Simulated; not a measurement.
**An interface of TiSi2 on Si**

Aim: for Si, relax bulk TiSi2, strain TiSi2 to the base's plane, then build the interface, and read its line-up and energy.

Method: DFT PBE, scalar-relativistic, plane waves, PAW.

### 1 Starting point

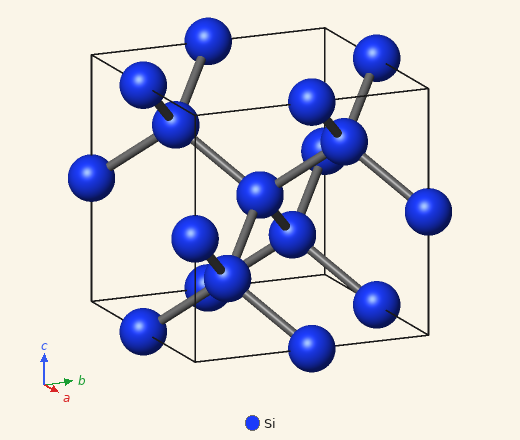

The starting structure, seen slightly off an axis (silicon blue). The cell drawn here is the conventional one.

Coordinates:

```
Si
1.0
     0.00000    2.73505    2.73505
     2.73505    0.00000    2.73505
     2.73505    2.73505    0.00000
Si
2
Direct
  0.75000 0.75000 0.75000
  0.50000 0.50000 0.50000
```

It goes back to an entry of the Materials Project.

It is the result of an earlier relaxation at this level (volume 20.46 Å³/atom; gap on the mesh: 0.65 eV).

### 2 The film's bulk: TiSi2

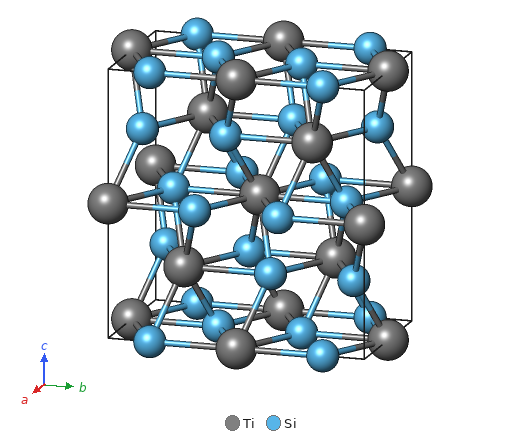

Bulk TiSi2 as given (titanium grey, silicon blue).

### 3 Probe: one point at the start (TiSi2)

The input, input.yaml:

```yaml
crystal:
  lattice:
    - [0.0, 4.11751631, 4.26289784]
    - [2.38951195, 0.0, 4.26289784]
    - [2.38951195, 4.11751631, 0.0]
  atoms:
    - { symbol: Ti, position: [0.5, 0.5, 0.5] }
    - { symbol: Ti, position: [0.75, 0.75, 0.75] }
    - { symbol: Si, position: [0.83743439, 0.16256561, 0.83743439] }
    - { symbol: Si, position: [0.16256561, 0.83743439, 0.16256561] }
    - { symbol: Si, position: [0.08743439, 0.41256561, 0.08743439] }
    - { symbol: Si, position: [0.41256561, 0.08743439, 0.41256561] }
basis:
  ecutwfc: 420
kpoints:
  mp_grid: { grid: [6, 6, 6] }
hamiltonian:
  xc: pbe
scf:
  occupations: { method: gaussian, width: 0.1 }
output:
  forces: true
  stress: true
  eigenvalues: true
```

Started as:

```sh
$ dft run input.yaml --threads 8 --pin off --max-ram 28672MiB --backend cpu --events-out ev --progress --plain --runs-dir out
```

The program printed, shortened:

```text
Warning: RAYON_NUM_THREADS=8 ignored (pool sized by the plan → 8); use --threads N
[...]
Pseudopotentials: kind: paw
Pseudopotential: Ti, paw, valence charge 12, recommended cutoff 420 eV (normal), Ti.paw
Pseudopotential: Si, paw, valence charge 4, recommended cutoff 420 eV (normal), Si.paw
Functional definition: PBE
[...]
Crystal: 6 atoms, lattice volume = 83.884 Å³
Basis set: ecut = 420 eV, 1617 PW (Γ), exchange–correlation on 80×72×64 points (8 copies of the dense FFT grid, shifted against one another)
Bands: 26, of which v1, the nominal top of the filled ones, is band 20 counted from 1 (19 counted from 0)
Symmetry: 8 space group operations
Space group: Fddd (ITA 70), of the structure as read, at distance tolerance 4.4e-5 Å
[...]
SCF converged after 6 iterations
Free energy (F): -7545.943625 eV
[...]
E sigma→0 (E₀):  -7545.939023 eV
Entropy (-TS):   -0.009204 eV (-1.534 meV/atom)
Fermi energy:    12.702107 eV
[...]
--- Forces (eV/Å), atoms counted from 1 ---
  atom   1  Ti     0.00000000     0.00000000     0.00000000
  atom   2  Ti    -0.00000000     0.00000000     0.00000000
  atom   3  Si     0.00000000    -0.07338567     0.00000000
  atom   4  Si     0.00000000     0.07338567     0.00000000
  atom   5  Si     0.00000000    -0.07338567     0.00000000
  atom   6  Si     0.00000000     0.07338567     0.00000000
[...]
--- Stress (GPa, compression-positive) ---
        2.481539       0.000000       0.000000
        0.000000       2.174735       0.000000
        0.000000       0.000000       1.521984
  P = ⅓ Tr σ = 2.0594 GPa (20.594 kbar)
--- Band table (eV; the first three rows and the last of 46) ---
[... band rows left out ...]
[...]
```

Wall time 1.2 s (8 threads of Intel Xeon Platinum 8259CL at 2.50GHz (Skylake/Cascade Lake), shared host); peak memory 0.57 GiB.

From the probe: pressure 2.1 GPa, largest force 0.07 eV/Å, gap on this mesh none (metal). The gap decides the next run's mesh: 10×10×10 points.

(Part 1 of 4 ends here.)
